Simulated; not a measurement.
# ClH7OSi3: a few steps of dynamics

Aim: follow ClH7OSi3 for 30 steps with a Langevin thermostat (700 K) and see how far bonds stretch and how energy moves between motion and potential.

The runs use an electronic-structure code, Gaussian basis; PBE/def2-SVP with D3(BJ) dispersion.

### Step 1. Structure used throughout

The geometry comes from an earlier relaxation with PBE0-D4 in a triple-zeta def2 set; it is a stationary point, not always the lowest conformer.

SMILES `O[SiH](Cl)[SiH2][SiH3]`, 12 atoms, charge 0, spin multiplicity 1.

Atoms are counted from 1 here; the program's logs count them from 0.

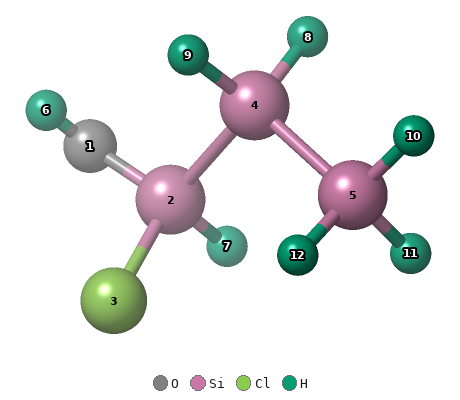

The structure; oxygen grey, silicon pink, chlorine green, hydrogen teal; atoms are numbered from 1 in the order of the file.

### Step 2. The run

in.yaml reads:

```yaml
crystal:
  periodic: [false, false, false]
  atoms:
    - {symbol: O, position_ang: [-3.019343, -0.199857, 0.355553]}
    - {symbol: Si, position_ang: [-1.447499, -0.182199, 0.820023]}
    - {symbol: Cl, position_ang: [-1.021363, 1.543653, 1.879104]}
    - {symbol: Si, position_ang: [0.081328, -0.222848, -0.951088]}
    - {symbol: Si, position_ang: [2.251207, 0.077969, -0.131654]}
    - {symbol: H, position_ang: [-3.313131, 0.461187, -0.273771]}
    - {symbol: H, position_ang: [-1.309980, -1.317393, 1.758446]}
    - {symbol: H, position_ang: [-0.032313, -1.515519, -1.684279]}
    - {symbol: H, position_ang: [-0.270328, 0.879922, -1.891872]}
    - {symbol: H, position_ang: [3.249863, -0.087639, -1.221501]}
    - {symbol: H, position_ang: [2.526068, -0.931415, 0.926039]}
    - {symbol: H, position_ang: [2.382593, 1.438937, 0.449100]}
basis:
  gaussian: {orbitals: def2-SVP}
magnetization: {spin_polarized: true, initial_magnetization: 0}
hamiltonian: {xc: {name: PBE}, dispersion: d3bj}
md: {timestep: 0.5 fs, n_steps: 30, ensemble: nvt_langevin, temperature: 700, initial_velocities: maxwell_boltzmann, friction: 0.01, seed: 407}
```

Command:

```sh
$ dft run in.yaml --threads 4 --pin off --events-out ev --progress --plain --max-ram 10444MiB
```

The log of the run:

```text
Functional definition: PBE
  name "PBE"
  cite "Perdew, Burke & Ernzerhof, Phys. Rev. Lett. 77, 3865 (1996) doi:10.1103/PhysRevLett.77.3865"
  parent pbe
  parameter kappa = 0.804
  parameter beta = 0.06672455060314922
  exchange = pbe_x(kappa = kappa, mu = beta*pi^2/3)
  correlation = pbe_c(beta = beta)
1332 factors; their error is unknown
mean field evaluation 1: about -38280.3198 eV, gradient 3.9e1 eV
mean field evaluation 2: about -38244.7349 eV, gradient 9.9e1 eV
mean field evaluation 4: about -38285.9326 eV, gradient 4.2e0 eV
mean field evaluation 8: about -38285.9293 eV, gradient 1.4e-1 eV
mean field evaluation 16: about -38285.9294 eV, gradient 2.2e-5 eV
mean field -38285.92938818 eV, -1406.9819538806 hartree, gradient 2.2e-5 eV, S^2 0.000000; 0 other end points of the search recorded, 0 dependent functions left out
the calculation of the forces begins
reference -38285.92942885 eV, -1406.9819553751 hartree; 37, 37 occupied and 84, 84 virtual orbitals, 1332 factors
md step     0: t =     0.00 fs  T =   641.7 K  F+E_penalty+E_count = -38286.26658974 eV  E_kin = 0.995302 eV  (29 SCF iters)
these checks for a lower state are left out or cut short: starts, cluster_reference, orbital_swaps, neighbouring_geometries, increment
1332 factors; their error is unknown
mean field -38285.92854525 eV, -1406.9819229034 hartree, gradient 5.9e-6 eV, S^2 0.000000; 0 other end points of the search recorded, 0 dependent functions left out
the calculation of the forces begins
reference -38285.92858591 eV, -1406.9819243978 hartree; 37, 37 occupied and 84, 84 virtual orbitals, 1332 factors
md step     1: t =     0.50 fs  T =   627.7 K  F+E_penalty+E_count = -38286.26510560 eV  E_kin = 0.973635 eV  (32 SCF iters)
these checks for a lower state are left out or cut short: starts, cluster_reference, orbital_swaps, neighbouring_geometries, increment
1332 factors; their error is unknown
mean field -38285.91369949 eV, -1406.9813773318 hartree, gradient 6.0e-6 eV, S^2 0.000000; 0 other end points of the search recorded, 0 dependent functions left out
the calculation of the forces begins
reference -38285.91374017 eV, -1406.9813788269 hartree; 37, 37 occupied and 84, 84 virtual orbitals, 1332 factors
md step     2: t =     1.00 fs  T =   646.5 K  F+E_penalty+E_count = -38286.24963394 eV  E_kin = 1.002780 eV  (32 SCF iters)
[... from here on, the SCF cycles and remarks between the steps are left out ...]
md step     3: t =     1.50 fs  T =   634.6 K  F+E_penalty+E_count = -38286.22471161 eV  E_kin = 0.984321 eV  (31 SCF iters)
md step     4: t =     2.00 fs  T =   632.7 K  F+E_penalty+E_count = -38286.19211992 eV  E_kin = 0.981326 eV  (31 SCF iters)
md step     5: t =     2.50 fs  T =   583.0 K  F+E_penalty+E_count = -38286.15270751 eV  E_kin = 0.904320 eV  (32 SCF iters)
md step     6: t =     3.00 fs  T =   567.3 K  F+E_penalty+E_count = -38286.11367492 eV  E_kin = 0.879988 eV  (32 SCF iters)
md step     7: t =     3.50 fs  T =   525.2 K  F+E_penalty+E_count = -38286.07869601 eV  E_kin = 0.814690 eV  (32 SCF iters)
md step     8: t =     4.00 fs  T =   516.0 K  F+E_penalty+E_count = -38286.05081434 eV  E_kin = 0.800325 eV  (32 SCF iters)
md step     9: t =     4.50 fs  T =   530.1 K  F+E_penalty+E_count = -38286.03176579 eV  E_kin = 0.822173 eV  (32 SCF iters)
md step    10: t =     5.00 fs  T =   512.9 K  F+E_penalty+E_count = -38286.02011060 eV  E_kin = 0.795599 eV  (32 SCF iters)
md step    11: t =     5.50 fs  T =   503.7 K  F+E_penalty+E_count = -38286.01548662 eV  E_kin = 0.781241 eV  (32 SCF iters)
md step    12: t =     6.00 fs  T =   543.8 K  F+E_penalty+E_count = -38286.01399597 eV  E_kin = 0.843575 eV  (32 SCF iters)
md step    13: t =     6.50 fs  T =   525.7 K  F+E_penalty+E_count = -38286.01135855 eV  E_kin = 0.815450 eV  (32 SCF iters)
md step    14: t =     7.00 fs  T =   541.1 K  F+E_penalty+E_count = -38286.00724496 eV  E_kin = 0.839311 eV  (32 SCF iters)
md step    15: t =     7.50 fs  T =   530.4 K  F+E_penalty+E_count = -38286.00259690 eV  E_kin = 0.822696 eV  (32 SCF iters)
md step    16: t =     8.00 fs  T =   526.1 K  F+E_penalty+E_count = -38285.99809997 eV  E_kin = 0.816084 eV  (32 SCF iters)
md step    17: t =     8.50 fs  T =   494.8 K  F+E_penalty+E_count = -38285.98985342 eV  E_kin = 0.767550 eV  (32 SCF iters)
md step    18: t =     9.00 fs  T =   501.1 K  F+E_penalty+E_count = -38285.97414669 eV  E_kin = 0.777267 eV  (31 SCF iters)
md step    19: t =     9.50 fs  T =   464.5 K  F+E_penalty+E_count = -38285.94800977 eV  E_kin = 0.720513 eV  (32 SCF iters)
md step    20: t =    10.00 fs  T =   431.5 K  F+E_penalty+E_count = -38285.91028107 eV  E_kin = 0.669259 eV  (32 SCF iters)
md step    21: t =    10.50 fs  T =   433.5 K  F+E_penalty+E_count = -38285.86531439 eV  E_kin = 0.672421 eV  (32 SCF iters)
md step    22: t =    11.00 fs  T =   417.3 K  F+E_penalty+E_count = -38285.81880941 eV  E_kin = 0.647288 eV  (32 SCF iters)
md step    23: t =    11.50 fs  T =   388.5 K  F+E_penalty+E_count = -38285.77510837 eV  E_kin = 0.602640 eV  (32 SCF iters)
md step    24: t =    12.00 fs  T =   379.4 K  F+E_penalty+E_count = -38285.73839099 eV  E_kin = 0.588554 eV  (32 SCF iters)
md step    25: t =    12.50 fs  T =   345.8 K  F+E_penalty+E_count = -38285.71669779 eV  E_kin = 0.536314 eV  (32 SCF iters)
md step    26: t =    13.00 fs  T =   337.3 K  F+E_penalty+E_count = -38285.71592738 eV  E_kin = 0.523264 eV  (32 SCF iters)
md step    27: t =    13.50 fs  T =   340.8 K  F+E_penalty+E_count = -38285.73712384 eV  E_kin = 0.528605 eV  (32 SCF iters)
md step    28: t =    14.00 fs  T =   369.8 K  F+E_penalty+E_count = -38285.77298534 eV  E_kin = 0.573618 eV  (32 SCF iters)
md step    29: t =    14.50 fs  T =   392.1 K  F+E_penalty+E_count = -38285.81555294 eV  E_kin = 0.608254 eV  (32 SCF iters)
these checks for a lower state are left out or cut short: starts, cluster_reference, orbital_swaps, neighbouring_geometries, increment
1332 factors; their error is unknown
mean field -38285.53373780 eV, -1406.9674139972 hartree, gradient 7.6e-6 eV, S^2 0.000000; 0 other end points of the search recorded, 0 dependent functions left out
the calculation of the forces begins
reference -38285.53377881 eV, -1406.9674155045 hartree; 37, 37 occupied and 84, 84 virtual orbitals, 1332 factors
1332 factors; their error is unknown
mean field evaluation 256: about -38285.6461 eV, gradient 1.2e-1 eV
mean field -38285.53373780 eV, -1406.9674139972 hartree, gradient 7.4e-6 eV, S^2 0.000000; 1 other end points of the search recorded, 0 dependent functions left out
the calculation of the forces begins
reference -38285.53377881 eV, -1406.9674155045 hartree; 37, 37 occupied and 84, 84 virtual orbitals, 1332 factors
md step    30: t =    15.00 fs  T =   437.3 K  F+E_penalty+E_count = -38285.85742937 eV  E_kin = 0.678251 eV  (31 SCF iters)
Total energy: -38285.85747038 eV, -1406.9793109503 hartree
Atom 0 at    -3.072142    -0.331770     0.258268 Å, force    -0.126732    -0.106115     0.189908 eV/Å
Atom 1 at    -1.501798    -0.252160     0.818557 Å, force     0.670163     2.055575    -0.586650 eV/Å
Atom 2 at    -1.080750     1.643688     1.892638 Å, force    -0.361902    -1.310056    -0.487937 eV/Å
Atom 3 at     0.133526    -0.244194    -0.965474 Å, force     0.040669    -0.261802     0.729563 eV/Å
Atom 4 at     2.339846     0.085278    -0.058715 Å, force     0.010548    -1.178040    -1.612268 eV/Å
Atom 5 at    -3.333939     0.305781    -0.426308 Å, force     0.039310     0.109665    -0.033521 eV/Å
Atom 6 at    -1.359784    -1.442464     1.667508 Å, force     0.118454    -0.262036     0.437218 eV/Å
Atom 7 at    -0.138107    -1.692661    -1.317379 Å, force     0.391602    -0.000015    -0.274570 eV/Å
Atom 8 at    -0.016180     0.599432    -2.214399 Å, force    -0.251632     0.007614     0.252174 eV/Å
Atom 9 at     3.414492     0.108161    -1.154154 Å, force    -0.425820    -0.041033     0.124228 eV/Å
Atom 10 at     2.719917    -1.036746     0.814657 Å, force    -0.021884    -0.571176     0.382218 eV/Å
Atom 11 at     2.573848     1.261239     0.699675 Å, force    -0.082777     1.557419     0.879639 eV/Å
Dipole moment:    -0.130010    -0.055238    -0.346025 e Å
```

Run time: 35 s. Hardware: 4 threads of Intel Xeon 6975P-C, shared host; peak memory 0.66 GiB.

### Step 3. The trajectory

Every 2 steps, with energies from the start:

```
time (fs)  T (K)  potential (meV)  Si5–H12 (Å)
      0.0    642              0.0        1.486
      1.0    646             17.0        1.522
      2.0    633             74.5        1.556
      3.0    567            152.9        1.588
      4.0    516            215.8        1.611
      5.0    513            246.5        1.622
      6.0    544            252.6        1.622
      7.0    541            259.3        1.604
      8.0    526            268.5        1.573
      9.0    501            292.4        1.534
     10.0    431            356.3        1.492
     11.0    417            447.8        1.450
     12.0    379            528.2        1.417
     13.0    337            550.7        1.398
     14.0    370            493.6        1.397
     15.0    437            409.2        1.419
```

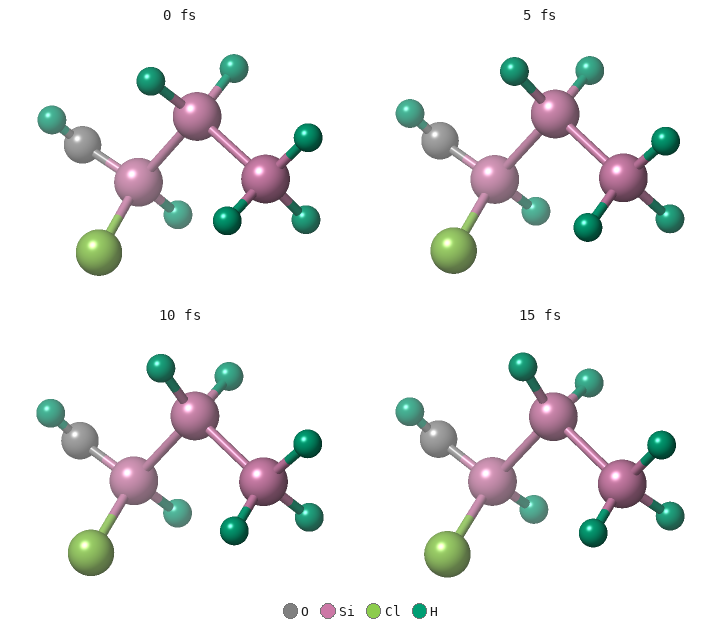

Four frames; sticks are those of the first frame.

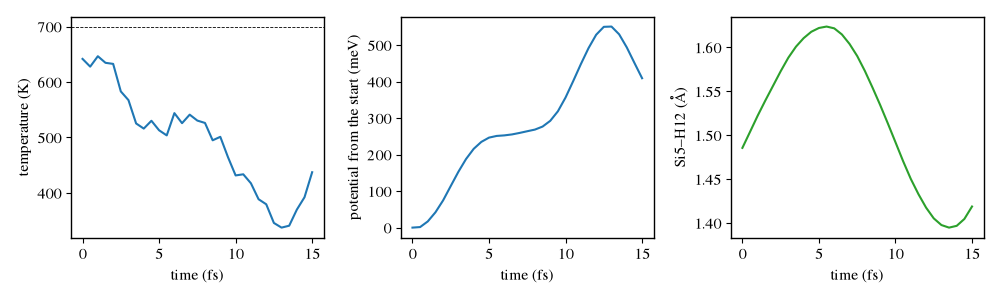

Temperature (the set value dashed), potential energy and the bond that swings most.

Positions (Å) and forces (eV/Å) at 15.0 fs:

```xyz
12

O    -3.072   -0.332    0.258   -0.127   -0.106    0.190
Si   -1.502   -0.252    0.819    0.670    2.056   -0.587
Cl   -1.081    1.644    1.893   -0.362   -1.310   -0.488
Si    0.134   -0.244   -0.965    0.041   -0.262    0.730
Si    2.340    0.085   -0.059    0.011   -1.178   -1.612
H    -3.334    0.306   -0.426    0.039    0.110   -0.034
H    -1.360   -1.442    1.668    0.118   -0.262    0.437
H    -0.138   -1.693   -1.317    0.392    0.000   -0.275
H    -0.016    0.599   -2.214   -0.252    0.008    0.252
H     3.414    0.108   -1.154   -0.426   -0.041    0.124
H     2.720   -1.037    0.815   -0.022   -0.571    0.382
H     2.574    1.261    0.700   -0.083    1.557    0.880
```

### Step 4. What came out

| quantity | value |
| --- | --- |
| length | 30 steps of 0.5 fs |
| temperature, first and last frame | 642, 437 K |
| temperature, second half | mean 424 K, from 337 to 530 K |
| swing of the potential | 551 meV |
| range of Si5–H12 | 1.395 to 1.624 Å |

In words: From 642 K at the start the temperature swings between 337 and 646 K: with 12 atoms it has no steady value yet; energy flows between kinetic and potential parts, and any thermostat adds or takes heat. Si5–H12 swings most, by 0.23 Å; no bond breaks. A run of 15 fs gives no averages.
